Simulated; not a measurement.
# MgPd (Pm-3m): charge-density difference against the sublattices from a Python script

Wanted for MgPd (Pm-3m): a charge-density difference against the sublattices.

All numbers are computed with an electronic-structure code, driven from Python. Level of theory: DFT LDA, plane waves, PAW.

## Step 1: Starting point

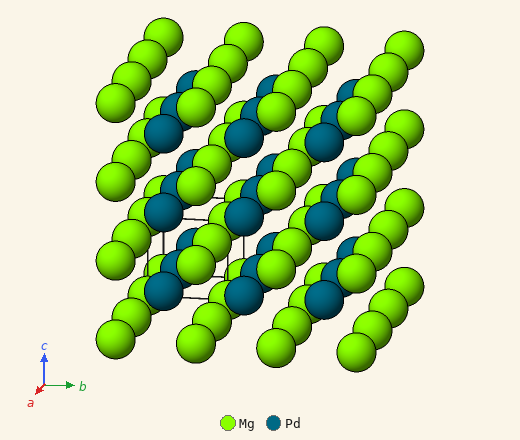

The starting structure, viewed slightly off an axis; magnesium green, palladium blue. 3×3×3 cells are drawn. Atoms on cell faces are repeated.

The script holds or builds the structure itself.

## Step 2: The code

The input, mgpd.py:

```python
"""Density difference of MgPd against its sublattices."""

import warnings

import dft
import numpy as np

SETTINGS = {
    "functional": "lda",
    "filling": "Fermi-Dirac",
    "sigma": 0.15,
    "beta": 0.5,
    "scf_tol": 1e-09,
    "cutoff": 460,
    "kmesh": (9, 9, 9),
}

VECTORS = np.array([
    [3.16, 0.0, 0.0],
    [0.0, 3.16, 0.0],
    [0.0, 0.0, 3.16],
])
SITES = [
    ("Mg", [0.0, 0.0, 0.0]),
    ("Pd", [0.5, 0.5, 0.5]),
]


def make_crystal(cell):
    crystal = dft.Crystal(lattice=dft.Lattice.of(cell))
    for symbol, position in SITES:
        crystal = crystal.atom(symbol, position)
    return crystal


def main() -> None:
    warnings.simplefilter("ignore", dft.DeckWarning)

    # one cutoff and one grid for all runs, so that the fields can be subtracted
    def solve(crystal):
        return (
            crystal.calculation()
            .functional(SETTINGS["functional"])
            .occupations(SETTINGS["filling"], width=SETTINGS["sigma"])
            .mixing("msr1", beta=SETTINGS["beta"])
            .scf(tolerance=SETTINGS["scf_tol"], lower_state_search="standard")
            .basis(SETTINGS["cutoff"], grid_basis="typed")
            .kpoints(*SETTINGS["kmesh"])
            .density()
            .run(threads=1)
        )


    whole = solve(make_crystal(VECTORS))
    difference = whole.density().channels[0].density_e_per_ang3.copy()
    binding = whole.report["free_energy_ev"]
    for element in ["Mg", "Pd"]:
        part = dft.Crystal(lattice=dft.Lattice.of(VECTORS))
        for symbol, position in SITES:
            if symbol == element:
                part = part.atom(symbol, position)
        alone = solve(part)
        difference -= alone.density().channels[0].density_e_per_ang3
        binding -= alone.report["free_energy_ev"]
        print(f"{element} sublattice: {alone.report['n_electrons']:g} electrons, {alone.report['n_iterations']} iterations")

    voxel = abs(np.linalg.det(VECTORS)) / difference.size
    print(f"energy of the crystal less its unpolarised sublattices: {binding / len(SITES):.4f} eV/atom")
    print(f"net charge of the difference {difference.sum() * voxel:.5f} e, charge rearranged {0.5 * np.abs(difference).sum() * voxel:.3f} e")
    print(f"extremes {difference.min():.4f} and {difference.max():.4f} e/A^3")
    for (symbol, position) in SITES:
        index = tuple(int(round(p * n)) % n for p, n in zip(position, difference.shape))
        print(f"  change of the pseudo-density at the grid point nearest {symbol}: {difference[index]:+.4f} e/A^3")
    profile = difference.mean(axis=(0, 1))
    print("planar mean along the third vector:", np.round(profile[:: max(len(profile) // 12, 1)], 4))


if __name__ == "__main__":
    main()
```

## Step 3: What the engine is handed

The engine receives this input (first run):

```yaml
crystal:
  lattice:
    - [3.16, 0.0, 0.0]
    - [0.0, 3.16, 0.0]
    - [0.0, 0.0, 3.16]
  atoms:
    - { symbol: Mg, position: [0.0, 0.0, 0.0] }
    - { symbol: Pd, position: [0.5, 0.5, 0.5] }
basis:
  ecutwfc: 460.0
  fft_grid_basis: typed
kpoints:
  mp_grid:
    grid: [9, 9, 9]
hamiltonian:
  xc: lda
scf:
  convergence:
    dr2_threshold: 1.0e-09
  lower_state_search: standard
  mixing:
    algorithm: msr1
    beta: 0.5
  occupations:
    method: fermi_dirac
    width: 0.15
output:
  write_density: true
```

## Step 4: Running it

On the command line:

```console
python mgpd.py
```

Log:

```text
Mg sublattice: 10 electrons, 6 iterations
Pd sublattice: 18 electrons, 7 iterations
energy of the crystal less its unpolarised sublattices: -2.1062 eV/atom
net charge of the difference -0.00000 e, charge rearranged 0.219 e
extremes -0.1290 and 0.0547 e/A^3
  change of the pseudo-density at the grid point nearest Mg: -0.0342 e/A^3
  change of the pseudo-density at the grid point nearest Pd: +0.0547 e/A^3
planar mean along the third vector: [-0.006  -0.0026  0.0042  0.0071  0.0004 -0.0066  0.0008 -0.0066  0.0004
  0.0071  0.0042 -0.0026]
```

Run time: 3.4 s. Hardware: 1 thread of Arm Neoverse V1, shared host; peak memory 0.33 GiB.

## Step 5: What changed from run to run

The engine's inputs for the other runs:

Run 2, against run 1:

```diff
@@ -8 +7,0 @@
-    - { symbol: Pd, position: [0.5, 0.5, 0.5] }
```

Run 3, against run 1:

```diff
@@ -7 +6,0 @@
-    - { symbol: Mg, position: [0.0, 0.0, 0.0] }
```

## Step 6: The runs side by side

One row for each of the 3 runs:

```csv
run,system,energy (eV/atom),volume (Å³/atom),SCF cycles,CPU time (s)
1,MgPd (2 atoms),-4373.8242,15.78,7,1.1
2,Mg (1 atom),-1901.1678,31.55,6,0.56
3,Pd (1 atom),-6842.2681,31.55,7,0.88
```

Energies are free energies F = E - TS of the smeared occupations. Totals carry meaning only in balanced differences at one level of theory.

## Step 7: Summary of results

| quantity | value |
| --- | --- |
| crystal less its sublattices | -2.1062 eV/atom |
| runs compared | 3 |

All 3 runs converged (6 to 7 cycles). Notes:
- For a metal this k-point mesh is coarse: on a finer one energies can move by several to tens of meV an atom and pressures by half a GPa or more, differences at one mesh by less.
- Densities and potentials on the grid are those of the valence electrons, and inside the cores they hang on the potentials used.
- Charge moved counts every rearrangement, bonding and polarisation too, and is no transfer between atoms; the bare sublattices are artificial references.
